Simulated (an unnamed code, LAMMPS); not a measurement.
# Amorphous Hg33S25Se8 (66 atoms) in motion

Aim: follow amorphous Hg33S25Se8 (66 atoms) for a short time with forces from DFT, then look at structure and electrons in the last frame.

Program: the unnamed code. Level of theory: Kohn-Sham DFT, revPBE, PAW (set soft_2), plane waves. Results are calculated unless marked as measured.

### Step 1. The structure

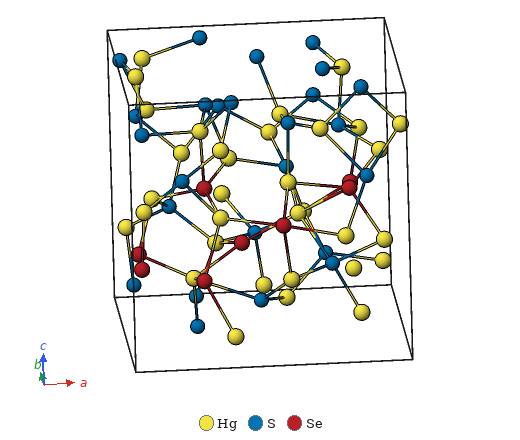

The starting structure, seen slightly off an axis (mercury yellow, sulfur blue, selenium red). Bonds to atoms that aren't drawn are left out.

The cell holds 66 atoms: 33 Hg, 25 S and 8 Se. Cell: a = 12.034 Å, b = 12.034 Å, c = 12.034 Å, α = 90.0°, β = 90.0°, γ = 90.0°. 66 atoms (33 Hg, 25 S, 8 Se) placed at random at 7.67 g/cm³, melted at 2500 K for 10 ps at fixed volume with the Stillinger-Weber II-VI potential (Zhou et al., Phys. Rev. B 88, 085309 (2013)). Quenched from 2500 K to 500 K at 300 K/ps and fixed volume, held 5 ps, then minimised at fixed cell.

What the set-up can't give: The quench rate of 300 K/ps far exceeds what a furnace or splat quench reaches, so expect more defects and frozen-in strain than in a real sample. The starting topology of bonds comes from the classical model, and needn't be the one that DFT or experiment would give. The Brillouin zone is sampled at Γ only, in a cell whose shortest periodic width is 12 Å. The levels lack spin–orbit coupling, which is large for the heavy elements here.

### Step 2. How the cell was made

A classical potential makes the cell.

This step: classical MD, Stillinger-Weber II-VI potential (Zhou et al., Phys. Rev. B 88, 085309 (2013)) (LAMMPS 22 Jul 2025 - Update 4).

Contents of in.lmp:

```
# melt-quench of Hg33S25Se8
units metal
atom_style atomic
boundary p p p
region box block 0 12.0340 0 12.0340 0 12.0340
create_box 3 box
mass 1 200.5920   # Hg
mass 2 32.0600   # S
mass 3 78.9710   # Se
create_atoms 1 random 33 699039 NULL overlap 2.14 maxtry 2000
create_atoms 2 random 25 699046 NULL overlap 2.14 maxtry 2000
create_atoms 3 random 8 699053 NULL overlap 2.14 maxtry 2000
pair_style sw
pair_coeff * * CdTeZnSeHgS0.sw Hg S Se
neigh_modify delay 0 every 1 check yes
thermo_style custom step time temp pe press density
thermo_modify norm yes
timestep 0.001
thermo 100
min_style cg
minimize 1e-4 1e-4 200 2000
reset_timestep 0
velocity all create 2500 699040 mom yes dist gaussian
fix lim all nve/limit 0.05
fix lan all langevin 2500 2500 0.1 699041 zero yes
thermo 500
run 1000 post no
unfix lim
unfix lan
thermo 1666
fix md all nvt temp 2500 2500 0.1
run 10000 post no
unfix md
thermo 666
fix md all nvt temp 2500 500 0.1
run 6667 post no
unfix md
thermo 2500
fix md all nvt temp 500 500 0.1
run 5000 post no
unfix md
thermo 100
min_style cg
minimize 0 1e-3 2000 20000
write_dump all custom glass.dump id type xs ys zs modify sort id
```

The run is started by

```
$ lmp -in in.lmp -log none -nocite
```

Numbers of over 12 decimals in the logs are rounded to 6 here.

The program printed:

```text
LAMMPS (22 Jul 2025 - Update 4)
Created orthogonal box = (0 0 0) to (12.034 12.034 12.034)
Created 33 atoms
Created 25 atoms
Created 8 atoms
   Step          Time           Temp          PotEng         Press         Density
         0   0              0              0.54188634     415905.29      7.6730171
        54   0.054          0             -1.5691311     -3929.1341      7.6730171
Loop on 1 MPI rank(s) for 54 steps with 66 atoms
Minimization stats:
  Stopping criterion = energy tolerance
  Energy initial, next-to-last, final =
     0.541886335498442  -1.56900066676213  -1.56913110925386
  Force two-norm initial, final = 83.857476 0.36037248
[... 35 lines left out ...]
Loop on 1 MPI rank(s) for 5000 steps with 66 atoms
   Step          Time           Temp          PotEng         Press         Density
     22667   22.667         474.30076     -1.6564034      6519.1887      7.6730171
     22700   22.7           474.30076     -1.7204876      9419.1331      7.6730171
     22800   22.8           474.30076     -1.725009       8614.7691      7.6730171
     22812   22.812         474.30076     -1.7250091      8613.1348      7.6730171
Loop on 1 MPI rank(s) for 145 steps with 66 atoms
Minimization stats:
  Stopping criterion = force tolerance
  Energy initial, next-to-last, final =
     -1.65640338763428  -1.72500905136598  -1.72500905229366
  Force two-norm initial, final = 8.8144041 0.0009423101
  Iterations, force evaluations = 145 288
```

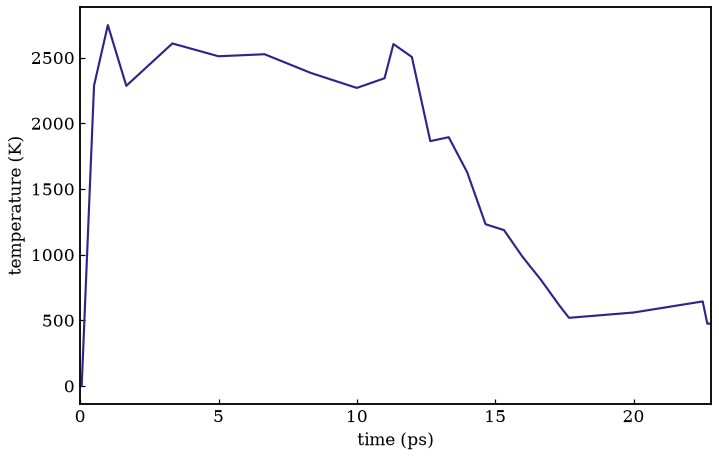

Temperature against time.

### Step 3. Dynamics started at 300 K

A Nosé–Hoover thermostat steers the temperature while disturbing the dynamics little. The time step is 2.0 fs.

Contents of input.yaml:

```yaml
crystal:
  lattice:
    - [12.034, 0.0, 0.0]
    - [0.0, 12.034, 0.0]
    - [0.0, 0.0, 12.034]
  atoms:
    - { symbol: Hg, position: [0.58747, 0.27832, 0.60484] }
    - { symbol: Hg, position: [0.28298, 0.40447, 0.77525] }
    - { symbol: Hg, position: [0.11319, 0.54977, 0.4898] }
    - { symbol: Hg, position: [0.24395, 0.36531, 0.23806] }
    - { symbol: Hg, position: [0.88454, 0.80795, 0.64783] }
    - { symbol: Hg, position: [0.69748, 0.12844, 0.84419] }
    - { symbol: Hg, position: [0.77475, 0.05373, 0.45904] }
    - { symbol: Hg, position: [0.58299, 0.16546, 0.27383] }
    - { symbol: Hg, position: [0.33264, 0.08561, 0.78976] }
    - { symbol: Hg, position: [0.39513, 0.97226, 0.37756] }
    - { symbol: Hg, position: [0.34812, 0.68047, 0.278] }
    - { symbol: Hg, position: [0.843, 0.31366, 0.09655] }
    - { symbol: Hg, position: [0.99021, 0.16634, 0.83633] }
    - { symbol: Hg, position: [0.92844, 0.27031, 0.37796] }
    - { symbol: Hg, position: [0.39942, 0.63652, 0.60432] }
    - { symbol: Hg, position: [0.58827, 0.5109, 0.1101] }
    - { symbol: Hg, position: [0.94457, 0.59746, 0.20656] }
    - { symbol: Hg, position: [0.10828, 0.65329, 0.79438] }
    - { symbol: Hg, position: [0.05707, 0.41472, 0.98751] }
    - { symbol: Hg, position: [0.86178, 0.94273, 0.08495] }
    - { symbol: Hg, position: [0.03798, 0.84242, 0.30508] }
    - { symbol: Hg, position: [0.58352, 0.54947, 0.7845] }
    - { symbol: Hg, position: [0.93359, 0.46877, 0.65857] }
    - { symbol: Hg, position: [0.53026, 0.85978, 0.06136] }
    - { symbol: Hg, position: [0.67187, 0.74498, 0.36323] }
    - { symbol: Hg, position: [0.63395, 0.47003, 0.43441] }
    - { symbol: Hg, position: [0.33645, 0.22466, 0.49822] }
    - { symbol: Hg, position: [0.81755, 0.63663, 0.92522] }
    - { symbol: Hg, position: [0.3711, 0.1036, 0.08672] }
    - { symbol: Hg, position: [0.04852, 0.04705, 0.58315] }
    - { symbol: Hg, position: [0.56503, 0.87954, 0.62577] }
    - { symbol: Hg, position: [0.24535, 0.85851, 0.56822] }
    - { symbol: Hg, position: [0.11987, 0.95482, 0.90156] }
    - { symbol: S, position: [0.48256, 0.32523, 0.1569] }
    - { symbol: S, position: [0.74152, 0.31358, 0.2853] }
    - { symbol: S, position: [0.32042, 0.61789, 0.81315] }
    - { symbol: S, position: [0.38336, 0.86248, 0.73768] }
    - { symbol: S, position: [0.84903, 0.13329, 0.99095] }
    - { symbol: S, position: [0.01628, 0.62536, 0.9917] }
    - { symbol: S, position: [0.60907, 0.66568, 0.55552] }
    - { symbol: S, position: [0.38833, 0.25766, 0.91871] }
    - { symbol: S, position: [0.06067, 0.85122, 0.0855] }
    - { symbol: S, position: [0.73603, 0.573, 0.25249] }
    - { symbol: S, position: [0.08414, 0.85275, 0.71596] }
    - { symbol: S, position: [0.32726, 0.91651, 0.98002] }
    - { symbol: S, position: [0.07006, 0.36011, 0.78287] }
    - { symbol: S, position: [0.72866, 0.82638, 0.96777] }
    - { symbol: S, position: [0.73404, 0.44694, 0.97635] }
    - { symbol: S, position: [0.25819, 0.44313, 0.03579] }
    - { symbol: S, position: [0.59574, 0.32018, 0.81585] }
    - { symbol: S, position: [0.19787, 0.17806, 0.6551] }
    - { symbol: S, position: [0.51278, 0.65414, 0.97424] }
    - { symbol: S, position: [0.86112, 0.12493, 0.6606] }
    - { symbol: S, position: [0.79841, 0.623, 0.71354] }
    - { symbol: S, position: [0.50054, 0.82535, 0.26801] }
    - { symbol: S, position: [0.18744, 0.73077, 0.40723] }
    - { symbol: S, position: [0.27346, 0.68872, 0.07917] }
    - { symbol: S, position: [0.73097, 0.92158, 0.74612] }
    - { symbol: Se, position: [0.26666, 0.14407, 0.28835] }
    - { symbol: Se, position: [0.81026, 0.31404, 0.56432] }
    - { symbol: Se, position: [0.55244, 0.07659, 0.50152] }
    - { symbol: Se, position: [0.29546, 0.44311, 0.54947] }
    - { symbol: Se, position: [0.05228, 0.43939, 0.31533] }
    - { symbol: Se, position: [0.85086, 0.85041, 0.43371] }
    - { symbol: Se, position: [0.03691, 0.06851, 0.36314] }
    - { symbol: Se, position: [0.42853, 0.48041, 0.33043] }
kpoints:
  mp_grid: { grid: [1, 1, 1] }
hamiltonian:
  xc: revpbe
scf:
  occupations: { method: gaussian, width: 0.05 }
output:
  forces: true
md:
  timestep: 2.0
  n_steps: 47
  ensemble: nvt_nose_hoover
  temperature: 300
  initial_velocities: maxwell_boltzmann
  seed: 8461
```

The run is started by

```
$ dft run input.yaml --threads 4 --pin off --max-ram 8192MiB --backend cpu --events-out ev --progress --plain --runs-dir out
```

The program printed:

```text
Warning: md: disabling space-group detection — thermal motion breaks the input geometry's symmetry, so no spatial operation reduces the k-mesh or symmetrises the density; time reversal is kept, so that k and −k are solved as one point where they differ and the mesh holds both, and exact exchange and, on two spinor components, a DFT+U term hold to it where the run has them: [...]
Engine: dft, aarch64-unknown-linux-gnu
Pseudopotentials: kind: paw
Pseudopotential: Hg, paw, valence charge 20, recommended cutoff 420 eV (normal), Hg.paw
Pseudopotential: S, paw, valence charge 6, recommended cutoff 420 eV (normal), S.paw
Pseudopotential: Se, paw, valence charge 16, recommended cutoff 420 eV (normal), Se.paw
Functional definition: revPBE
  parameter kappa = 1.245
  parameter beta = 0.066725
  exchange = pbe_x(kappa = kappa, mu = beta*pi^2/3)
  correlation = pbe_c(beta = beta)
Crystal: 66 atoms, lattice volume = 1742.730 Å³
Basis set: ecut = 420 eV, 34049 PW (Γ), exchange–correlation on 162×162×162 points (8 copies of the dense FFT grid, shifted against one another)
Bands: 563, of which v1, the nominal top of the filled ones, is band 469 counted from 1 (468 counted from 0)
Symmetry: 1 space group operations
k-points: 1
Non-local potential: Hg, projectors of the file, l = 0: 3, l = 1: 2, l = 2: 2, l = 3: 1
Non-local potential: S, projectors of the file, l = 0: 2, l = 1: 2, l = 2: 2
Non-local potential: Se, projectors of the file, l = 0: 2, l = 1: 2, l = 2: 3, l = 3: 1
PAW form: soft (Blöchl's): semilocal exchange-correlation on the pseudo side does not see the compensation charge
PAW frozen core: Hg, regenerated for the run's functional, and the local potential with it (the file was generated under x = pbe(κ = 0.804, μ = 0.219515), c = pbe(β = 0.066725))
PAW frozen core: S, regenerated for the run's functional, and the local potential with it (the file was generated under x = pbe(κ = 0.804, μ = 0.219515), c = pbe(β = 0.066725))
PAW frozen core: Se, regenerated for the run's functional, and the local potential with it (the file was generated under x = pbe(κ = 0.804, μ = 0.219515), c = pbe(β = 0.066725))
PAW one-centre angular grid: Hg, 590 points (default); XC on 64 Gauss nodes
PAW one-centre angular grid: S, 110 points (default); XC on 64 Gauss nodes
PAW one-centre angular grid: Se, 590 points (default); XC on 64 Gauss nodes
Initial density: superposition of atomic densities (neutral atoms: chi_scale 0, normalization atom), corrected by the library's trained network
Initial wavefunctions: pseudopotential atomic-orbital guess
Functional: x = revpbe(κ = 1.245, μ = 0.219515), c = pbe(β = 0.066725)
SCF iter   1: F=—  HF=-522574.137274 eV  |F-HF|=—  |Δ(HF+E_count)|=         —  Δρ=5.35e-3  dr2=1.43e0  ethr=1.77e-3  ⟨swp⟩=5.0  Hψ=1838  notcnv=0  defer=55
preconditioner: auto → LDOS  [insulator: Δε(μ)=0.098 eV  Ē_g=9.933 eV  σ=0.050 eV  W_gap=0.83  n_scr=460 (ndim 8)  ℏωp=21.7 eV  f_vac=0.110  D(μ)=17.95/eV (n_scr^D=80)  ε∞_Penn≈5.8  β→1.0]
SCF iter   2: F=—  HF=-522574.081947 eV  |F-HF|=—  |Δ(HF+E_count)|=   5.53e-2  Δρ=3.81e-3  dr2=6.72e-1  ethr=1.53e-4  ⟨swp⟩=3.0  Hψ=924  notcnv=0  defer=84
SCF iter   3: F=—  HF=-522574.003534 eV  |F-HF|=—  |Δ(HF+E_count)|=   7.84e-2  Δρ=9.37e-4  dr2=4.66e-2  ethr=7.17e-5  ⟨swp⟩=2.0  Hψ=754  notcnv=0  defer=84
SCF iter   4: F=—  HF=-522573.997753 eV  |F-HF|=—  |Δ(HF+E_count)|=   5.78e-3  Δρ=3.29e-4  dr2=4.92e-3  ethr=4.97e-6  ⟨swp⟩=2.0  Hψ=853  notcnv=0  defer=84
SCF iter   5: F=—  HF=-522573.997379 eV  |F-HF|=—  |Δ(HF+E_count)|=   3.73e-4  Δρ=1.66e-4  dr2=1.20e-3  ethr=5.25e-7  ⟨swp⟩=2.0  Hψ=734  notcnv=0  defer=84
SCF iter   6: F=—  HF=-522573.997278 eV  |F-HF|=—  |Δ(HF+E_count)|=   1.02e-4  Δρ=8.32e-5  dr2=3.37e-4  ethr=1.28e-7  ⟨swp⟩=2.0  Hψ=579  notcnv=0  defer=84
SCF iter   7: F=—  HF=-522573.997187 eV  |F-HF|=—  |Δ(HF+E_count)|=   9.02e-5  Δρ=4.33e-5  dr2=8.56e-5  ethr=3.60e-8  ⟨swp⟩=2.0  Hψ=574  notcnv=0  defer=84
SCF iter   8: F=—  HF=-522573.997702 eV  |F-HF|=—  |Δ(HF+E_count)|=   5.15e-4  Δρ=2.50e-5  dr2=2.67e-5  ethr=9.13e-9  ⟨swp⟩=2.0  Hψ=578  notcnv=0  defer=84
SCF iter   9: F=—  HF=-522574.003413 eV  |F-HF|=—  |Δ(HF+E_count)|=   5.71e-3  Δρ=1.41e-5  dr2=8.85e-6  ethr=2.84e-9  ⟨swp⟩=2.0  Hψ=622  notcnv=0  defer=84
SCF iter  10: F=—  HF=-522574.003412 eV  |F-HF|=—  |Δ(HF+E_count)|=   9.82e-7  Δρ=7.26e-6  dr2=2.28e-6  ethr=9.43e-10  ⟨swp⟩=2.0  Hψ=746  notcnv=0  defer=84
SCF iter  11: F=—  HF=-522574.003412 eV  |F-HF|=—  |Δ(HF+E_count)|=   1.43e-7  Δρ=3.95e-6  dr2=7.22e-7  ethr=2.43e-10  ⟨swp⟩=2.0  Hψ=577  notcnv=0  defer=84
SCF iter  12: F=—  HF=-522574.003412 eV  |F-HF|=—  |Δ(HF+E_count)|=   7.09e-8  Δρ=2.11e-6  dr2=1.97e-7  ethr=7.70e-11  ⟨swp⟩=2.0  Hψ=734  notcnv=0  defer=84
SCF iter  13: F=-522574.003412 eV  HF=-522574.003412 eV  |F-HF|=3.71e-8  |Δ(HF+E_count)|=   1.85e-8  Δρ=1.06e-6  dr2=4.95e-8  ethr=7.04e-12  ⟨swp⟩=3.0  Hψ=1473  notcnv=0
SCF 1 converged in 13 iterations: F = -522574.003412 eV  dr2 = 4.95e-8
  greatest PAW one-centre occupation: 1.000 electrons in one spin orbital (limit 2), on the Hg atom at site 10 (counted from 0), in its partial waves of l = 0
[...]
md step     6: t =    12.00 fs  T =   325.0 K  F+E_penalty+E_count = -522574.21358699 eV  E_kin = 2.730346 eV  conserved = -522571.48289903 eV  (4 SCF iters)
md step     7: t =    14.00 fs  T =   335.7 K  F+E_penalty+E_count = -522574.30394224 eV  E_kin = 2.820224 eV  conserved = -522571.48296615 eV  (3 SCF iters)
md step     8: t =    16.00 fs  T =   348.0 K  F+E_penalty+E_count = -522574.40853203 eV  E_kin = 2.924023 eV  conserved = -522571.48305490 eV  (4 SCF iters)
md step     9: t =    18.00 fs  T =   361.9 K  F+E_penalty+E_count = -522574.52616798 eV  E_kin = 3.040430 eV  conserved = -522571.48316906 eV  (3 SCF iters)
md step    10: t =    20.00 fs  T =   377.0 K  F+E_penalty+E_count = -522574.65532827 eV  E_kin = 3.167767 eV  conserved = -522571.48331153 eV  (10 SCF iters)
md step    11: t =    22.00 fs  T =   393.2 K  F+E_penalty+E_count = -522574.79412305 eV  E_kin = 3.303963 eV  conserved = -522571.48348355 eV  (4 SCF iters)
md step    12: t =    24.00 fs  T =   410.2 K  F+E_penalty+E_count = -522574.94028200 eV  E_kin = 3.446535 eV  conserved = -522571.48368471 eV  (3 SCF iters)
md step    13: t =    26.00 fs  T =   427.6 K  F+E_penalty+E_count = -522575.09118290 eV  E_kin = 3.592625 eV  conserved = -522571.48391042 eV  (4 SCF iters)
md step    14: t =    28.00 fs  T =   445.0 K  F+E_penalty+E_count = -522575.24394196 eV  E_kin = 3.739092 eV  conserved = -522571.48415054 eV  (4 SCF iters)
md step    15: t =    30.00 fs  T =   462.1 K  F+E_penalty+E_count = -522575.39557799 eV  E_kin = 3.882686 eV  conserved = -522571.48438928 eV  (4 SCF iters)
md step    16: t =    32.00 fs  T =   478.5 K  F+E_penalty+E_count = -522575.54325016 eV  E_kin = 4.020289 eV  conserved = -522571.48460803 eV  (4 SCF iters)
md step    17: t =    34.00 fs  T =   493.8 K  F+E_penalty+E_count = -522575.68455330 eV  E_kin = 4.149224 eV  conserved = -522571.48478654 eV  (4 SCF iters)
md step    18: t =    36.00 fs  T =   507.9 K  F+E_penalty+E_count = -522575.81783202 eV  E_kin = 4.267571 eV  conserved = -522571.48490682 eV  (3 SCF iters)
md step    19: t =    38.00 fs  T =   520.6 K  F+E_penalty+E_count = -522575.94245052 eV  E_kin = 4.374446 eV  conserved = -522571.48495713 eV  (4 SCF iters)
md step    20: t =    40.00 fs  T =   532.0 K  F+E_penalty+E_count = -522576.05895064 eV  E_kin = 4.470157 eV  conserved = -522571.48493632 eV  (9 SCF iters)
md step    21: t =    42.00 fs  T =   542.3 K  F+E_penalty+E_count = -522576.16905409 eV  E_kin = 4.556212 eV  conserved = -522571.48485373 eV  (5 SCF iters)
md step    22: t =    44.00 fs  T =   551.7 K  F+E_penalty+E_count = -522576.27551869 eV  E_kin = 4.635174 eV  conserved = -522571.48472220 eV  (4 SCF iters)
md step    23: t =    46.00 fs  T =   560.6 K  F+E_penalty+E_count = -522576.38192242 eV  E_kin = 4.710446 eV  conserved = -522571.48455351 eV  (4 SCF iters)
[...]
md step    40: t =    80.00 fs  T =   578.1 K  F+E_penalty+E_count = -522577.52421273 eV  E_kin = 4.857326 eV  conserved = -522571.48774254 eV  (14 SCF iters)
md step    41: t =    82.00 fs  T =   605.4 K  F+E_penalty+E_count = -522577.81513914 eV  E_kin = 5.086287 eV  conserved = -522571.49302686 eV  (9 SCF iters)
md step    42: t =    84.00 fs  T =   626.2 K  F+E_penalty+E_count = -522578.04954991 eV  E_kin = 5.261591 eV  conserved = -522571.49477702 eV  (5 SCF iters)
md step    43: t =    86.00 fs  T =   636.1 K  F+E_penalty+E_count = -522578.18937766 eV  E_kin = 5.344776 eV  conserved = -522571.49390075 eV  (6 SCF iters)
md step    44: t =    88.00 fs  T =   635.3 K  F+E_penalty+E_count = -522578.23755425 eV  E_kin = 5.337947 eV  conserved = -522571.49196257 eV  (6 SCF iters)
md step    45: t =    90.00 fs  T =   626.4 K  F+E_penalty+E_count = -522578.21624867 eV  E_kin = 5.262932 eV  conserved = -522571.48996796 eV  (4 SCF iters)
md step    46: t =    92.00 fs  T =   612.4 K  F+E_penalty+E_count = -522578.15132044 eV  E_kin = 5.145656 eV  conserved = -522571.48831433 eV  (5 SCF iters)
md step    47: t =    94.00 fs  T =   596.2 K  F+E_penalty+E_count = -522578.06529563 eV  E_kin = 5.008805 eV  conserved = -522571.48707877 eV  (10 SCF iters)
SCF converged after 10 iterations
Free energy (F): -522578.065296 eV
Harris-Foulkes:  -522578.065296 eV  (|F-HF|=4.78e-8)
Internal energy: -522578.033148 eV  (E = F + TS)
E sigma→0 (E₀):  -522578.049222 eV
Entropy (-TS):   -0.032147 eV (-0.487 meV/atom)
Fermi energy:    8.432546 eV
--- Per-component energies (eV) ---
  E_band       = -19562.265075
  E_kinetic    = 23502.816088
  E_local      = -142318.327192  (includes V_loc(G=0)·N_el)
  E_nonlocal   = -1669.925126
  E_hartree    = 62702.174446
  E_xc         = -10522.159626
  E_vxc        = -11587.111097  (∫ρ·V_xc dr)
  E_paw        = -358889.301014  (= ΣΔE_a)
  E_vpaw       = -12894.092687  (= ΣTr[D̂ρ^β])
  E_aug_tail   = 0.026581  (compensation charges beyond the density's cutoff)
  E_ewald      = -95379.689999
  E_core_change = -3.647306  (= ΣΔE_core)
  E_smearing   = -0.032147  (= −TS)
  E_closure    = 0.000000  (closes the sum)
  Σ components = -522578.065296   (vs F -522578.065296, Δ=0.00e0)
--- Forces (eV/Å), atoms counted from 1 ---
  atom   1  Hg    -0.10114030     0.23895171    -0.31960870
  atom   2  Hg    -0.07795071    -0.78791854     0.69128209
  atom   3  Hg    -0.60101164    -0.03448863     0.20375809
  atom   4  Hg    -0.29948273    -0.16713161    -0.04053009
  atom   5  Hg    -0.02103849     0.07100723     0.36627108
  atom   6  Hg    -0.01840008     0.35814983    -0.10284154
  atom   7  Hg     0.41075254     0.19163264     0.22806214
  atom   8  Hg    -0.52198766     0.22273720    -0.37167046
  atom   9  Hg    -0.02368417     1.22799434     0.92086390
  atom  10  Hg     0.07581016     0.08009657    -0.38233822
  atom  11  Hg     0.83135246     0.13920071     1.10259252
  atom  12  Hg    -0.16430241     0.12189825    -0.17534325
  atom  13  Hg    -0.26889120    -0.29858485     0.33227874
  atom  14  Hg    -0.24551066     0.72316334     0.15605806
[...]
atom  65  Se     0.62890961    -0.84045610    -0.17650215
  atom  66  Se     0.03858091    -0.58950863    -0.97663253
  max |Σ_I F_I| component: 2.60e-5 eV/Å
--- MD trajectory: 47 steps, t = 0.0 → 94.0 fs ---
  final state: T = 596.2 K   F+E_penalty+E_count = -522578.06529563 eV   E_kin = 5.008805 eV
  conserved energy: peak-to-peak 1.733e-2 eV (2.626e-4 eV/atom) over 94.0 fs
```

The job ended after 20 min (4 threads of Arm Neoverse V1, shared host; peak memory 2.9 GiB; 77 min of CPU time).

Reading the cycles: dr2 is the Hartree energy of the density residual (eV), the measure of convergence; HF is the Harris–Foulkes estimate of the energy, which meets the free energy F at convergence.

The program notes that it switched symmetry off.

(Part 1 of 3 ends here.)

[Logs are printed without paths, hosts, clocks, repeated set-up lines and the standing remarks that a program may print on its own settings, such as how far it seeks lower states.]

[Hosts, paths, dates, database ids (printed as entryN), source tags and the programs' standing remarks are cut or masked in the printed files.]
